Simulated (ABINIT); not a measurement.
# Infrared spectrum of SiC from first principles

Moissanite 3C (SiC) in the cubic space group F4̄3m, with a = 4.396 Å. Zone-centre modes computed with RPBE in ABINIT (a plane-wave cutoff of 599 eV and 12 × 12 × 12 k-points), at the computed lattice constants. Each line is drawn with a width of 10 cm⁻¹, chosen for the plot; the lines are those of transverse modes, and the longitudinal ones of polar modes lie higher.

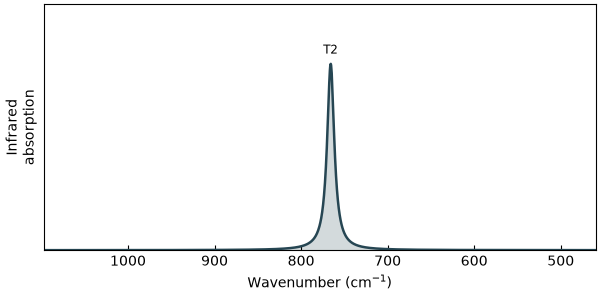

With two atoms in the primitive cell there are 3 optical modes. The two transverse ones lie at 765.8 cm⁻¹; the longitudinal one is lifted by its electric field. The vibrations raise the dielectric constant from 7.01 (electrons alone) to 10.36. By the Lyddane–Sachs–Teller relation the longitudinal partner of the single infrared mode then lies at 931 cm⁻¹.

Wall times in the study that this comes from, which may hold more runs than are used here (ABINIT, RPBE, SiC, 2 atoms, k-mesh 12×12×12, cutoff 22 Ha), on shared hosts:

| run | hardware | wall time |
| --- | --- | --- |
| single point | 4 MPI ranks of Arm Neoverse V1 | 11 s |
| zone-centre linear response | 4 MPI ranks of Arm Neoverse V1 | 6.1 min |
| zone-centre analysis | 1 thread of Arm Neoverse V1 | 0.5 s |

Each time is that of one step. Some steps read the files of earlier runs, which need not all be listed here.
